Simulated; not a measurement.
# Single-point calculation of GaN (part 1 of 2)

- system: GaN (P6₃mc, 16 atoms in the cell)
- method: DFT HSE06, scalar-relativistic, plane waves, PAW, no spin polarisation (unnamed code)

The structure derives from a Materials Project entry. It belongs to a series of runs on one base structure; here: the perfect crystal in a cell of 16 atoms.

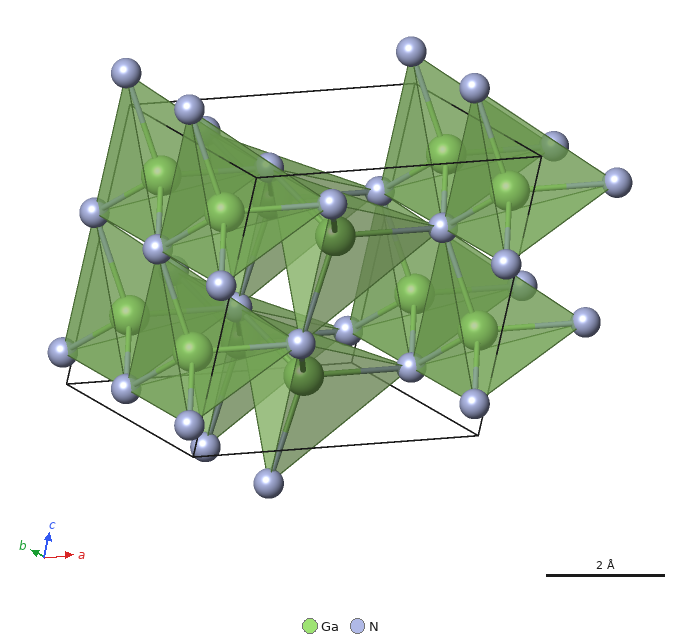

**Figure 1.** The input geometry (polyhedral view of the cell of the calculation, seen slightly off an axis; polyhedra are completed across the faces of the cell).

## Input file
```yaml
crystal:
  lattice:
    - [0.0, 0.0, 5.1783614985]
    - [-3.1845853157, -5.5158635678, 0.0]
    - [6.3691706314, 0.0, 0.0]
  atoms:
    - { symbol: Ga, position: [0.4988919422, 0.3333333333, 0.1666666667] }
    - { symbol: Ga, position: [0.4988919422, 0.3333333333, 0.6666666667] }
    - { symbol: Ga, position: [0.4988919422, 0.8333333333, 0.1666666667] }
    - { symbol: Ga, position: [0.4988919422, 0.8333333333, 0.6666666667] }
    - { symbol: Ga, position: [0.9988919422, 0.1666666667, 0.8333333333] }
    - { symbol: Ga, position: [0.9988919422, 0.1666666667, 0.3333333333] }
    - { symbol: Ga, position: [0.9988919422, 0.6666666667, 0.8333333333] }
    - { symbol: Ga, position: [0.9988919422, 0.6666666667, 0.3333333333] }
    - { symbol: "N", position: [0.8761080578, 0.3333333333, 0.1666666667] }
    - { symbol: "N", position: [0.8761080578, 0.3333333333, 0.6666666667] }
    - { symbol: "N", position: [0.8761080578, 0.8333333333, 0.1666666667] }
    - { symbol: "N", position: [0.8761080578, 0.8333333333, 0.6666666667] }
    - { symbol: "N", position: [0.3761080578, 0.1666666667, 0.8333333333] }
    - { symbol: "N", position: [0.3761080578, 0.1666666667, 0.3333333333] }
    - { symbol: "N", position: [0.3761080578, 0.6666666667, 0.8333333333] }
    - { symbol: "N", position: [0.3761080578, 0.6666666667, 0.3333333333] }
basis:
  ecutwfc: 420
  xc_grid: 2
kpoints:
  mp_grid: { grid: [2, 2, 2], shift: [0.0, 0.0, 0.0] }
hamiltonian:
  xc: hse06
scf:
  occupations: { method: gaussian, width: 0.01 }
output:
  forces: true
  stress: true
  eigenvalues: true
  write_density: true
  write_potential: true
  elf: true
  volumetric_format: npy
```

Machine: 8 threads of Intel Xeon @ 2.50GHz (Skylake/Cascade Lake), 189 GiB of memory available, shared host.

Command:
```bash
dft run input.yaml --threads 8 --pin off --max-ram 20480MiB --backend cpu --events-out ev --progress --plain --runs-dir out
```

## The program's output
```
Warning: output.stress: scf.convergence.dr2_threshold = 1e-7 eV (the SCF's general default) is looser than the 1.6e-9 eV advised for a printed stress (1e-10 eV for each atom of the cell: 16). What an SCF threshold leaves in a stress goes as its square root, and in the free energy as the threshold itself, and one threshold admits the most on a small cell: of the crystals measured, under no hybrid functional and no lock of the moments, on runs that ended without the residual-converged pass, on stresses that held no estimate of that error, the worst erred by over 100 MPa in a component at 1e-7 eV an atom and by under 5 at 1e-10. Set scf.convergence.dr2_threshold to 1.6e-9 eV or tighter. The threshold is an SCF's pass mark: one that does not reach it within its budget of iterations ends unconverged, or closes short of it on a stop that the run arms, and scf.convergence.dr2_threshold's page says what that costs each kind of run
Warning: output.stress: scf.exx.energy_threshold = 1e-6 eV is looser than the 1.6e-7 eV advised for a stress under a hybrid functional (1e-8 eV for each atom of the cell: 16). Every SCF of the exchange loop can meet its threshold on dr2 while the loop round them stops early: no threshold on dr2 bounds what that leaves in the stress. Set scf.exx.energy_threshold to 1.6e-7 eV or tighter. The threshold is the loop's pass mark: a loop that does not reach it within its budget of cycles ends unconverged, and scf.exx.energy_threshold's page has the law
exact exchange: scf.exx.singularity resolves to wigner_seitz, which cuts the screened interaction at the faces of the exchange supercell's Wigner-Seitz cell, so that each pair interacts once, at the shortest of its separations (the periodic images that this leaves out come, for a point-like exchange hole, to about 0.002 eV on a filled level). The cut falls within the interaction's reach, and what an exchange supercell this small leaves in the energy, the band gaps and, where it is computed, the pressure is not bounded here. The exchange supercell (the smallest cell that an SCF of this deck is solved on times the 2×2×2 mesh of the exchange sum) has its nearest image at L = 10.36 Å, 2.15 times the interaction's range 1/ω = 4.81 Å. A denser mesh of the exchange sum (kpoints.mp_grid; where a k-mesh is refused, the cell repeated along its short axes), shrinks what is left. The k-mesh (kpoints.mp_grid) can leave an error of its own, as it does under a semilocal functional: two runs of this structure under PBE, one on that k-mesh and one on a denser one or on the cell repeated (per cell), show about how large it is in the energy; in a metal the hybrid's can be larger than they show. Converge the k-mesh under the hybrid itself. See scf.exx.q_mesh
Engine: dft, x86_64-unknown-linux-gnu
Pseudopotentials: kind: paw
Pseudopotential: Ga, paw, valence charge 13, recommended cutoff 420 eV (normal), Ga.paw
Pseudopotential: N, paw, valence charge 5, recommended cutoff 420 eV (normal), N.paw
Functional definition: HSE06
  parameter a = 0.25
  parameter omega = 0.11/bohr
  exchange = pbe_x - a*pbe_x_sr(omega) + a*exact_x_sr(omega)
  correlation = pbe_c
Crystal: 16 atoms, lattice volume = 181.923 Å³
Basis set: ecut = 420 eV, 3545 PW (Γ), exchange–correlation on 72×90×90 points (8 copies of the dense FFT grid, shifted against one another)
Bands: 88, of which v1, the nominal top of the filled ones, is band 72 counted from 1 (71 counted from 0)
Symmetry: 48 space group operations
Space group: P63mc (ITA 186), of the structure as read, at distance tolerance 5.7e-5 Å
k-points: 4 of 8
Non-local potential: Ga, projectors of the file, l = 0: 2, l = 1: 2, l = 2: 3, l = 3: 1
Non-local potential: N, projectors of the file, l = 0: 2, l = 1: 2, l = 2: 1
PAW form: soft (Blöchl's): semilocal exchange-correlation on the pseudo side does not see the compensation charge
PAW frozen core: Ga, regenerated for the run's functional, and the local potential with it (the file was generated under x = pbe(κ = 0.804, μ = 0.2195149727645171), c = pbe(β = 0.06672455060314922))
PAW frozen core: N, regenerated for the run's functional, and the local potential with it (the file was generated under x = pbe(κ = 0.804, μ = 0.2195149727645171), c = pbe(β = 0.06672455060314922))
PAW one-centre angular grid: Ga, 590 points (default); XC on 64 Gauss nodes
PAW one-centre angular grid: N, 110 points (default); XC on 64 Gauss nodes
Initial density: superposition of atomic densities (neutral atoms: chi_scale 0, normalization atom), corrected by the library's trained network
Initial wavefunctions: pseudopotential atomic-orbital guess
Functional: x = pbe(κ = 0.804, μ = 0.2195149727645171), c = pbe(β = 0.06672455060314922), warm-up for x = pbe(κ = 0.804, μ = 0.2195149727645171) + 0.25 (exact − pbe) at short range (hse, ω = 0.20786987370883472 Å⁻¹), c = pbe(β = 0.06672455060314922); HSE06 as pw.x's `hse` composes it (authors' and Libxc's form: `xc: wpbeh`)
SCF iter   1: F=—  HF=-33343.000151 eV  |F-HF|=—  |Δ(HF+E_count)|=         —  Δρ=1.65e-3  dr2=2.83e-3  ethr=1.77e-3  ⟨swp⟩=9.0  Hψ=1608  notcnv=0
preconditioner: auto → none  [insulator: Δε(μ)=1.935 eV  Ē_g=16.616 eV  σ=0.010 eV  W_gap=1.00  n_scr=58 (ndim 8)  ℏωp=33.0 eV  f_vac=0.009  D(μ)=0.00/eV (n_scr^D=0)]
SCF iter   2: F=—  HF=-33343.003243 eV  |F-HF|=—  |Δ(HF+E_count)|=   3.09e-3  Δρ=7.37e-4  dr2=3.83e-4  ethr=1.97e-6  ⟨swp⟩=6.2  Hψ=1296  notcnv=0  defer=2
SCF iter   3: F=-33343.003756 eV  HF=-33343.003618 eV  |F-HF|=1.38e-4  |Δ(HF+E_count)|=   3.75e-4  Δρ=3.40e-4  dr2=8.50e-5  ethr=2.66e-7  ⟨swp⟩=3.0  Hψ=684  notcnv=0
SCF 1 stopped early in 3 iterations: F = -33343.003756 eV  dr2 = 8.50e-5
  greatest PAW one-centre occupation: 0.995 electrons in one spin orbital (limit 2), on the Ga atom at site 7 (counted from 0), in its partial waves of l = 2
Initial density: handed on by an earlier stage of this run
Initial wavefunctions: those handed on with the density
Functional: x = pbe(κ = 0.804, μ = 0.2195149727645171) + 0.25 (exact − pbe) at short range (hse, ω = 0.20786987370883472 Å⁻¹), c = pbe(β = 0.06672455060314922); HSE06 as pw.x's `hse` composes it (authors' and Libxc's form: `xc: wpbeh`)
Exchange kernel: α = 0.2500, screened, ω = 0.2079 Å⁻¹, Wigner–Seitz truncation, v(0) = 961.6911 eV·Å³, q-mesh 2×2×2, nearest image of the exchange supercell L = 10.36 Å, pair-density grid 30×36×36, without the augmentation charges, whose exchange is taken in its separable form by FFT convolution over the k-point mesh (sized by the pseudopotential files, 36×40×40 at the most), smooth part of the exact exchange by density-matrix convolution
Frozen-core exchange: fock
SCF iter   1: F=—  HF=-33347.124462 eV  |F-HF|=—  |Δ(HF+E_count)|=         —  Δρ=1.77e-2  dr2=2.25e-1  ethr=5.90e-7  ⟨swp⟩=10.0  Hψ=1903  notcnv=0
preconditioner: auto → none  [insulator: Δε(μ)=3.191 eV  Ē_g=19.730 eV  σ=0.010 eV  W_gap=1.00  n_scr=58 (ndim 8)  ℏωp=33.0 eV  f_vac=0.009  D(μ)=0.00/eV (n_scr^D=0)]
SCF iter   2: F=—  HF=-33347.013297 eV  |F-HF|=—  |Δ(HF+E_count)|=   1.11e-1  Δρ=4.32e-3  dr2=2.34e-2  ethr=5.90e-7  ⟨swp⟩=5.0  Hψ=1462  notcnv=0
SCF iter   3: F=—  HF=-33347.075568 eV  |F-HF|=—  |Δ(HF+E_count)|=   6.23e-2  Δρ=4.38e-3  dr2=1.28e-2  ethr=5.90e-7  ⟨swp⟩=5.0  Hψ=1410  notcnv=0
SCF iter   4: F=—  HF=-33347.073604 eV  |F-HF|=—  |Δ(HF+E_count)|=   1.96e-3  Δρ=1.52e-3  dr2=2.13e-3  ethr=5.90e-7  ⟨swp⟩=4.0  Hψ=1100  notcnv=0
SCF iter   5: F=—  HF=-33347.073609 eV  |F-HF|=—  |Δ(HF+E_count)|=   4.65e-6  Δρ=4.33e-4  dr2=3.86e-4  ethr=5.90e-7  ⟨swp⟩=3.0  Hψ=836  notcnv=0
SCF iter   6: F=—  HF=-33347.074749 eV  |F-HF|=—  |Δ(HF+E_count)|=   1.14e-3  Δρ=2.81e-4  dr2=5.95e-5  ethr=2.05e-7  ⟨swp⟩=4.0  Hψ=1167  notcnv=0
iter 7 solved again at ethr=4.20e-10 eV; its pass at ethr=3.94e-8 eV (dr2=6.05e-7 eV) is discarded
SCF iter   7: F=-33347.074706 eV  HF=-33347.074706 eV  |F-HF|=3.72e-7  |Δ(HF+E_count)|=   4.29e-5  Δρ=3.04e-5  dr2=3.45e-6  ethr=4.20e-10  ⟨swp⟩=3.8  Hψ=1731  notcnv=0
SCF 2 stopped early in 7 iterations: F = -33347.074706 eV  dr2 = 3.45e-6
  Residual-converged pass: ⟨swp⟩=3.0  Hψ=732  notcnv=0  max |occ|·‖R‖ = 6.5e-6 eV (tolerance 6.7e-6 eV)  dr2=3.45e-6  dr2_onsite=2.27e-7  max |Δocc| = 0.0e0
  greatest PAW one-centre occupation: 0.996 electrons in one spin orbital (limit 2), on the Ga atom at site 7 (counted from 0), in its partial waves of l = 2
hybrid outer 1: dexx = +7.167e-2 eV, tail = 2.42e-4 eV
Exchange kernel: α = 0.2500, screened, ω = 0.2079 Å⁻¹, Wigner–Seitz truncation, v(0) = 961.6911 eV·Å³, q-mesh 2×2×2, nearest image of the exchange supercell L = 10.36 Å, pair-density grid 30×36×36, without the augmentation charges, whose exchange is taken in its separable form by FFT convolution over the k-point mesh (sized by the pseudopotential files, 36×40×40 at the most), smooth part of the exact exchange by density-matrix convolution
Frozen-core exchange: fock
SCF iter   1: F=—  HF=-33347.072147 eV  |F-HF|=—  |Δ(HF+E_count)|=         —  Δρ=1.15e-4  dr2=2.35e-5  ethr=8.41e-7  ⟨swp⟩=5.5  Hψ=853  notcnv=0
preconditioner: auto → none  [insulator: Δε(μ)=3.232 eV  Ē_g=19.558 eV  σ=0.010 eV  W_gap=1.00  n_scr=58 (ndim 8)  ℏωp=33.0 eV  f_vac=0.012  D(μ)=0.00/eV (n_scr^D=0)]
SCF iter   2: F=—  HF=-33347.072144 eV  |F-HF|=—  |Δ(HF+E_count)|=   3.32e-6  Δρ=2.08e-5  dr2=1.35e-6  ethr=1.55e-8  ⟨swp⟩=4.0  Hψ=887  notcnv=0
SCF iter   3: F=—  HF=-33347.072149 eV  |F-HF|=—  |Δ(HF+E_count)|=   5.48e-6  Δρ=1.62e-5  dr2=3.88e-7  ethr=4.68e-10  ⟨swp⟩=4.2  Hψ=1094  notcnv=0
SCF iter   4: F=—  HF=-33347.072149 eV  |F-HF|=—  |Δ(HF+E_count)|=   8.23e-8  Δρ=2.76e-6  dr2=5.51e-8  ethr=2.54e-10  ⟨swp⟩=3.0  Hψ=774  notcnv=0
SCF iter   5: F=—  HF=-33347.072150 eV  |F-HF|=—  |Δ(HF+E_count)|=   2.72e-7  Δρ=1.35e-6  dr2=7.86e-9  ethr=9.08e-12  ⟨swp⟩=4.5  Hψ=1043  notcnv=0  defer=4
SCF iter   6: F=-33347.072150 eV  HF=-33347.072150 eV  |F-HF|=1.33e-9  |Δ(HF+E_count)|=   2.30e-8  Δρ=8.94e-7  dr2=2.04e-9  ethr=1.57e-12  ⟨swp⟩=4.5  Hψ=946  notcnv=0
SCF 3 converged in 6 iterations: F = -33347.072150 eV  dr2 = 2.04e-9
  Residual-converged pass: ⟨swp⟩=3.0  Hψ=631  notcnv=0  max |occ|·‖R‖ = 1.2e-6 eV (tolerance 1.3e-6 eV)  dr2=2.04e-9  dr2_onsite=1.65e-10  max |Δocc| = 0.0e0
hybrid outer 2: dexx = +5.250e-6 eV, tail = 1.11e-7 eV, Δε = 3.68e-3 eV (about 9.03e-5 eV left of the loop's levels), ΔF = 6.69e-4 eV/Å (tail 2.25e-4)
Exchange kernel: α = 0.2500, screened, ω = 0.2079 Å⁻¹, Wigner–Seitz truncation, v(0) = 961.6911 eV·Å³, q-mesh 2×2×2, nearest image of the exchange supercell L = 10.36 Å, pair-density grid 30×36×36, without the augmentation charges, whose exchange is taken in its separable form by FFT convolution over the k-point mesh (sized by the pseudopotential files, 36×40×40 at the most), smooth part of the exact exchange by density-matrix convolution
Frozen-core exchange: fock
SCF iter   1: F=—  HF=-33347.072148 eV  |F-HF|=—  |Δ(HF+E_count)|=         —  Δρ=2.73e-6  dr2=7.07e-9  ethr=3.85e-10  ⟨swp⟩=6.2  Hψ=901  notcnv=0
preconditioner: auto → none  [insulator: Δε(μ)=3.233 eV  Ē_g=19.558 eV  σ=0.010 eV  W_gap=1.00  n_scr=58 (ndim 8)  ℏωp=33.0 eV  f_vac=0.012  D(μ)=0.00/eV (n_scr^D=0)]
SCF iter   2: F=-33347.072148 eV  HF=-33347.072148 eV  |F-HF|=2.91e-11  |Δ(HF+E_count)|=   1.35e-9  Δρ=5.31e-7  dr2=1.21e-9  ethr=3.62e-12  ⟨swp⟩=4.0  Hψ=1097  notcnv=0
SCF 4 converged in 2 iterations: F = -33347.072148 eV  dr2 = 1.21e-9
  Residual-converged pass: ⟨swp⟩=2.0  Hψ=428  notcnv=0  max |occ|·‖R‖ = 2.3e-6 eV (tolerance 2.4e-6 eV)  dr2=1.22e-9  dr2_onsite=1.58e-10  max |Δocc| = 0.0e0
  greatest PAW one-centre occupation: 0.996 electrons in one spin orbital (limit 2), on the Ga atom at site 3 (counted from 0), in its partial waves of l = 2
```

Cost: the HSE06 single point behind this (16 atoms in its input) took 31 s on 8 threads of Intel Xeon at 2.5 GHz (Skylake/Cascade Lake). The machine was shared, so the time is rough. The unnamed code was a development build.
